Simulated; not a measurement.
**CH₄SSn: a spread of methods and bases**

Aim: run CH₄SSn under a spread of inputs, and see what each costs and gives.

Computed with an electronic-structure code, Gaussian basis. Level: the settings change from run to run.

## Step 1: The molecule

The structure was relaxed beforehand with PBE0-D4 in a triple-zeta def2 set. Sn takes a core potential in def2 sets; no spin-orbit term is included.

SMILES `[CH2]1[S][SnH2]1`, 7 atoms, charge 0, spin multiplicity 1.

Atoms are counted from 1 here; the program's logs count them from 0.

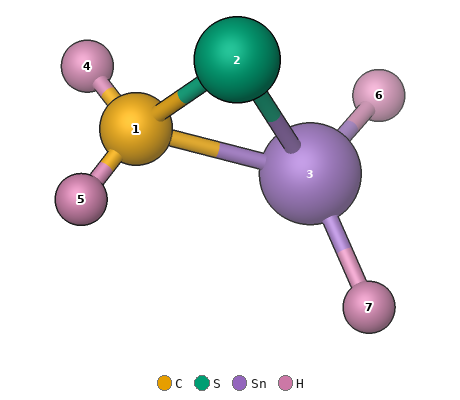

The structure; carbon amber, sulfur teal, tin purple, hydrogen pink; atoms are numbered from 1 in the order of the file.

## Step 2: PBE-QIDH/def2-mTZVP

This run has atoms shaken by 0.03 Å, high accuracy, the search for lower states set to off.

in.yaml

```yaml
crystal:
  periodic: [false, false, false]
  atoms:
    - {symbol: C, position_ang: [-0.634502, -0.278430, -0.717612]}
    - {symbol: S, position_ang: [-0.264117, -1.673974, 0.344419]}
    - {symbol: Sn, position_ang: [0.642464, 0.507878, 0.608387]}
    - {symbol: H, position_ang: [-1.753570, -0.056202, -0.819817]}
    - {symbol: H, position_ang: [-0.212987, -0.409467, -1.789359]}
    - {symbol: H, position_ang: [-0.036709, 1.341418, 1.958614]}
    - {symbol: H, position_ang: [2.289847, 0.612486, 0.429851]}
basis:
  gaussian: {orbitals: def2-mTZVP}
hamiltonian: {xc: {name: PBE-QIDH}}
accuracy: high
scf: {lower_state_search: off}
```

Command:

```sh
> dft run in.yaml --threads 2 --pin off --events-out ev --progress --plain --max-ram 4352MiB
```

What it wrote:

```text
Functional definition: PBE-QIDH
  name "PBE-QIDH"
  cite "Brémond, Sancho-García, Pérez-Jiménez & Adamo, J. Chem. Phys. 141, 031101 (2014) doi:10.1063/1.4890314"
  cite "Perdew, Burke & Ernzerhof, Phys. Rev. Lett. 77, 3865 (1996) doi:10.1103/PhysRevLett.77.3865"
  parameter a = 3^(-1/3)
  parameter c = 1/3
  exchange = (1 - a)*pbe_x + a*exact_x
  correlation = (1 - c)*pbe_c + c*(mp2_os + mp2_ss)
these checks for a lower state are left out or cut short: stability, starts, cluster_reference, orbital_swaps, neighbouring_geometries, increment
1908 factors; integrals over basis functions are off by at most 4.1e-9 eV
mean field evaluation 1: about -17745.9238 eV, gradient 2.8e1 eV
mean field evaluation 2: about -17745.9278 eV, gradient 2.8e1 eV
mean field evaluation 4: about -17748.1732 eV, gradient 2.0e0 eV
mean field evaluation 8: about -17748.1885 eV, gradient 4.1e-2 eV
mean field evaluation 16: about -17748.1885 eV, gradient 1.3e-5 eV
mean field -17748.18847308 eV, -652.2338962316 hartree, gradient 2.1e-8 eV, S^2 0.000000; 0 other end points of the search recorded, 0 dependent functions left out
10 core orbitals not correlated: weight in the atoms' cores, before any rotation towards them, 1.000 or more for the frozen orbitals, at most 0.000 for the correlated occupied ones
reference -17748.18847437 eV, -652.2338962789 hartree; 14, 14 occupied and 65, 65 virtual orbitals, 1908 factors
second order -12.81800936 eV of doubles, -0.00000000 eV of singles
Total energy: -17752.46114415 eV, -652.3909139973 hartree
Checks for a lower state left out: stability, starts, cluster_reference, orbital_swaps, neighbouring_geometries, increment
```

Wall time 6.5 s (2 threads of Arm Neoverse N1, shared host).

## Step 3: B2GP-PLYP/def2-SVP

This run has multiplicity 3, the search for lower states set to off.

in.yaml

```yaml
crystal:
  periodic: [false, false, false]
  atoms:
    - {symbol: C, position_ang: [-0.639896, -0.336925, -0.814431]}
    - {symbol: S, position_ang: [-0.270446, -1.705678, 0.360516]}
    - {symbol: Sn, position_ang: [0.621040, 0.477774, 0.673823]}
    - {symbol: H, position_ang: [-1.677719, -0.019132, -0.820666]}
    - {symbol: H, position_ang: [-0.221187, -0.472295, -1.806616]}
    - {symbol: H, position_ang: [-0.033292, 1.354906, 1.964080]}
    - {symbol: H, position_ang: [2.282899, 0.633250, 0.397593]}
basis:
  gaussian: {orbitals: def2-SVP}
magnetization: {spin_polarized: true, initial_magnetization: 2}
hamiltonian: {xc: {name: B2GP-PLYP}}
scf: {lower_state_search: off}
output: {forces: true}
```

Same command.

What it wrote:

```text
Functional definition: B2GP-PLYP
  name "B2GP-PLYP"
  cite "Karton, Tarnopolsky, Lamère, Schatz & Martin, J. Phys. Chem. A 112, 12868 (2008) doi:10.1021/jp801805p"
  cite "Becke, Phys. Rev. A 38, 3098 (1988) doi:10.1103/PhysRevA.38.3098"
  cite "Lee, Yang & Parr, Phys. Rev. B 37, 785 (1988) doi:10.1103/PhysRevB.37.785"
  parameter a = 0.65
  parameter c = 0.36
  exchange = (1 - a)*b88_x + a*exact_x
  correlation = (1 - c)*lyp_c + c*(mp2_os + mp2_ss)
these checks for a lower state are left out or cut short: starts, cluster_reference, orbital_swaps, neighbouring_geometries, increment
856 factors; integrals over basis functions are off by at most 7.2e-4 eV
mean field evaluation 1: about -17735.1962 eV, gradient 2.2e1 eV
mean field evaluation 2: about -17735.2064 eV, gradient 2.2e1 eV
mean field evaluation 4: about -17738.0457 eV, gradient 2.0e0 eV
mean field evaluation 8: about -17738.4831 eV, gradient 1.0e0 eV
mean field evaluation 16: about -17738.7702 eV, gradient 1.2e-2 eV
mean field evaluation 32: about -17738.7702 eV, gradient 1.2e-4 eV
mean field -17738.77019169 eV, -651.8877807743 hartree, gradient 6.8e-6 eV, S^2 2.012571; 0 other end points of the search recorded, 0 dependent functions left out
10 core orbitals not correlated: weight in the atoms' cores, before any rotation towards them, 1.000 or more for the frozen orbitals, at most 0.000 for the correlated occupied ones
reference -17738.77030293 eV, -651.8877848623 hartree; 15, 13 occupied and 53, 55 virtual orbitals, 856 factors
second order -11.62634812 eV of doubles, -0.00000000 eV of singles
the calculation of the forces begins
Total energy: -17742.95578825 eV, -652.0415986109 hartree
Atom 0 at    -0.639896    -0.336925    -0.814431 Å, force     0.594852     0.318916     0.723543 eV/Å
Atom 1 at    -0.270446    -1.705678     0.360516 Å, force    -2.440730    -4.860818    -1.376046 eV/Å
Atom 2 at     0.621040     0.477774     0.673823 Å, force     2.561869     4.789195     1.593015 eV/Å
Atom 3 at    -1.677719    -0.019132    -0.820666 Å, force    -0.418150    -0.212005    -0.014554 eV/Å
Atom 4 at    -0.221187    -0.472295    -1.806616 Å, force     0.015967    -0.353707    -0.314491 eV/Å
Atom 5 at    -0.033292     1.354906     1.964080 Å, force    -0.181457     0.167592    -0.289535 eV/Å
Atom 6 at     2.282899     0.633250     0.397593 Å, force    -0.132350     0.150827    -0.321933 eV/Å
Dipole moment:    -0.279422    -0.291221    -0.278337 e Å
Checks for a lower state left out: starts, cluster_reference, orbital_swaps, neighbouring_geometries, increment
```

It took 17 s on 2 threads of Arm Neoverse N1, shared host.

Largest force 5.660 eV/Å, dipole 2.35 D, ⟨S²⟩ 2.013.

## Step 4: wB97/def2-SVP

Set apart from the defaults: the search for lower states set to light.

Changes to in.yaml since step 3:

```diff
@@ -12,5 +12,4 @@
   gaussian: {orbitals: def2-SVP}
-magnetization: {spin_polarized: true, initial_magnetization: 2}
-hamiltonian: {xc: {name: B2GP-PLYP}}
-scf: {lower_state_search: off}
+hamiltonian: {xc: {name: wB97}}
+scf: {lower_state_search: light}
 output: {forces: true}
```

Launched as before.

What it wrote:

```text
Functional definition: wB97
  name "wB97"
  cite "Chai & Head-Gordon, J. Chem. Phys. 128, 084106 (2008) doi:10.1063/1.2834918"
  cite "Becke, J. Chem. Phys. 107, 8554 (1997) doi:10.1063/1.475007"
  parameter omega = 0.4/bohr
  parameter cx1 = 1.13116
  parameter cx2 = -2.74915
  parameter cx3 = 12.0900
  parameter cx4 = -5.71642
  parameter css1 = -2.55352
  parameter css2 = 11.8926
  parameter css3 = -26.9452
  parameter css4 = 17.0927
  parameter cos1 = 3.99051
  parameter cos2 = -17.0066
  parameter cos3 = 1.07292
  parameter cos4 = 8.88211
  # The coefficients of nought are those of the uniform gas.
  exchange = spin_sum(e_x_unif_sr(omega)*poly(b97_u_x, 1, cx1, cx2, cx3, cx4)) + exact_x_lr(omega)
  correlation = spin_sum(e_c_pw_same_spin*poly(b97_u_same, 1, css1, css2, css3, css4))
      + integral(e_c_pw_opposite_spin*poly(b97_u_opposite, 1, cos1, cos2, cos3, cos4))
886 factors; their error is unknown
294 factors; integrals over basis functions are off by at most 1.7e-5 eV
mean field evaluation 1: about -17762.3624 eV, gradient 2.4e1 eV
mean field evaluation 2: about -17763.2351 eV, gradient 1.9e1 eV
mean field evaluation 4: about -17764.2293 eV, gradient 9.0e-1 eV
mean field evaluation 8: about -17764.1969 eV, gradient 1.2e-1 eV
mean field evaluation 16: about -17764.1970 eV, gradient 2.7e-5 eV
mean field -17764.19700319 eV, -652.8221988619 hartree, gradient 2.7e-5 eV, S^2 0.000000; 0 other end points of the search recorded, 0 dependent functions left out
the calculation of the forces begins
reference -17764.19699378 eV, -652.8221985163 hartree; 24, 24 occupied and 54, 54 virtual orbitals, 886 factors
Total energy: -17764.19699378 eV, -652.8221985163 hartree
Atom 0 at    -0.639896    -0.336925    -0.814431 Å, force     0.293545     0.010339     0.427896 eV/Å
Atom 1 at    -0.270446    -1.705678     0.360516 Å, force    -0.001906    -0.073531     0.032188 eV/Å
Atom 2 at     0.621040     0.477774     0.673823 Å, force     0.045425    -0.010775     0.072573 eV/Å
Atom 3 at    -1.677719    -0.019132    -0.820666 Å, force    -0.433711     0.115093    -0.052223 eV/Å
Atom 4 at    -0.221187    -0.472295    -1.806616 Å, force     0.124638    -0.059183    -0.430810 eV/Å
Atom 5 at    -0.033292     1.354906     1.964080 Å, force     0.015108    -0.000371    -0.044025 eV/Å
Atom 6 at     2.282899     0.633250     0.397593 Å, force    -0.043100     0.018429    -0.005599 eV/Å
Dipole moment:     0.159954     0.599949    -0.039588 e Å
```

Wall time 6 s (2 threads of Arm Neoverse N1, shared host).

Largest force 0.519 eV/Å, dipole 2.99 D.

## Step 5: BLYP/def2-TZVP

Options: charge +1, multiplicity 2, atoms shaken by 0.15 Å, a grid of angular degree 23, high accuracy.

in.yaml

```yaml
crystal:
  periodic: [false, false, false]
  atoms:
    - {symbol: C, position_ang: [-0.782526, -0.465391, -1.063914]}
    - {symbol: S, position_ang: [-0.210654, -1.430879, 0.170157]}
    - {symbol: Sn, position_ang: [0.671790, 0.383164, 0.546696]}
    - {symbol: H, position_ang: [-1.317277, -0.021516, -0.809598]}
    - {symbol: H, position_ang: [-0.227768, -0.372459, -1.824297]}
    - {symbol: H, position_ang: [-0.179062, 1.221801, 1.953774]}
    - {symbol: H, position_ang: [2.412898, 0.637276, 0.052657]}
basis:
  gaussian: {orbitals: def2-TZVP, final_grid: {core_spheres: 8, valence_spheres: 7, degree: 23}}
total_charge: 1
magnetization: {spin_polarized: true, initial_magnetization: 1}
hamiltonian: {xc: {name: BLYP}}
accuracy: high
```

Same command.

What it wrote:

```text
Functional definition: BLYP
  name "BLYP"
  cite "Becke, Phys. Rev. A 38, 3098 (1988) doi:10.1103/PhysRevA.38.3098"
  cite "Lee, Yang & Parr, Phys. Rev. B 37, 785 (1988) doi:10.1103/PhysRevB.37.785"
  parameter beta = 0.0042
  parameter a = 0.04918
  parameter b = 0.132
  parameter c = 0.2533
  parameter d = 0.349
  exchange = b88_x(beta = beta)
  correlation = lyp_c(a = a, b = b, c = c, d = d)
2656 factors; integrals over basis functions are off by at most 3.7e-9 eV
mean field evaluation 1: about -17715.2080 eV, gradient 8.4e1 eV
mean field evaluation 2: about -17434.3057 eV, gradient 1.7e2 eV
mean field evaluation 4: about -17744.2127 eV, gradient 3.4e1 eV
mean field evaluation 8: about -17751.4644 eV, gradient 7.0e-1 eV
mean field evaluation 16: about -17751.4636 eV, gradient 2.5e-3 eV
mean field evaluation 32: about -17751.4636 eV, gradient 2.6e-8 eV
mean field -17751.46363217 eV, -652.3542561082 hartree, gradient 2.6e-8 eV, S^2 0.754100; 3 other end points of the search recorded, 0 dependent functions left out
reference -17751.46368884 eV, -652.3542581906 hartree; 24, 23 occupied and 118, 119 virtual orbitals, 2656 factors
Total energy: -17751.46368884 eV, -652.3542581906 hartree
```

Run time: 13 s. Hardware: 2 threads of Arm Neoverse N1, shared host; peak memory 0.46 GiB.

⟨S²⟩ 0.754.

## Step 6: rPW86-PBE/ANO-RCC-VTZP

Set apart from the defaults: atoms shaken by 0.08 Å, D3(BJ) with three-body dispersion, relativity set to none.

in.yaml

```yaml
crystal:
  periodic: [false, false, false]
  atoms:
    - {symbol: C, position_ang: [-0.605377, -0.387882, -0.696417]}
    - {symbol: S, position_ang: [-0.442534, -1.577833, 0.349427]}
    - {symbol: Sn, position_ang: [0.516169, 0.513770, 0.718932]}
    - {symbol: H, position_ang: [-1.694648, 0.097212, -0.822340]}
    - {symbol: H, position_ang: [-0.335652, -0.514130, -1.722805]}
    - {symbol: H, position_ang: [-0.081672, 1.387968, 1.840225]}
    - {symbol: H, position_ang: [2.100897, 0.668104, 0.408690]}
basis:
  gaussian: {orbitals: ANO-RCC-VTZP}
hamiltonian: {xc: {name: rPW86-PBE}, dispersion: d3bjatm, pseudopotentials: {relativity: none}}
```

Same command.

What it wrote:

```text
Functional definition: rPW86-PBE
  name "rPW86-PBE"
  cite "Murray, Lee & Langreth, J. Chem. Theory Comput. 5, 2754 (2009) doi:10.1021/ct900365q"
  cite "Perdew, Burke & Ernzerhof, Phys. Rev. Lett. 77, 3865 (1996) doi:10.1103/PhysRevLett.77.3865"
  parent pbe
  exchange = rpw86_x
  correlation = pbe_c
1421 factors; their error is unknown
mean field evaluation 1: about -171296.3237 eV, gradient 7.4e1 eV
mean field evaluation 2: about -171256.0193 eV, gradient 1.3e2 eV
mean field evaluation 4: about -171308.3137 eV, gradient 1.2e1 eV
mean field evaluation 8: about -171308.6710 eV, gradient 7.9e-2 eV
mean field evaluation 16: about -171308.6183 eV, gradient 4.8e-5 eV
mean field -171308.61826896 eV, -6295.4756042325 hartree, gradient 4.8e-5 eV, S^2 0.000000; 0 other end points of the search recorded, 0 dependent functions left out
reference -171308.61841541 eV, -6295.4756096143 hartree; 38, 38 occupied and 150, 150 virtual orbitals, 1421 factors
WARN: the results are in doubt because the basis set is contracted for relativity, which is off
Total energy: -171308.77705062 eV, -6295.4814393509 hartree
In doubt: the basis set is contracted for relativity, which is off
```

Wall time 22 s (2 threads of Arm Neoverse N1, shared host); peak memory 0.39 GiB.

[end of part 1 of 2]
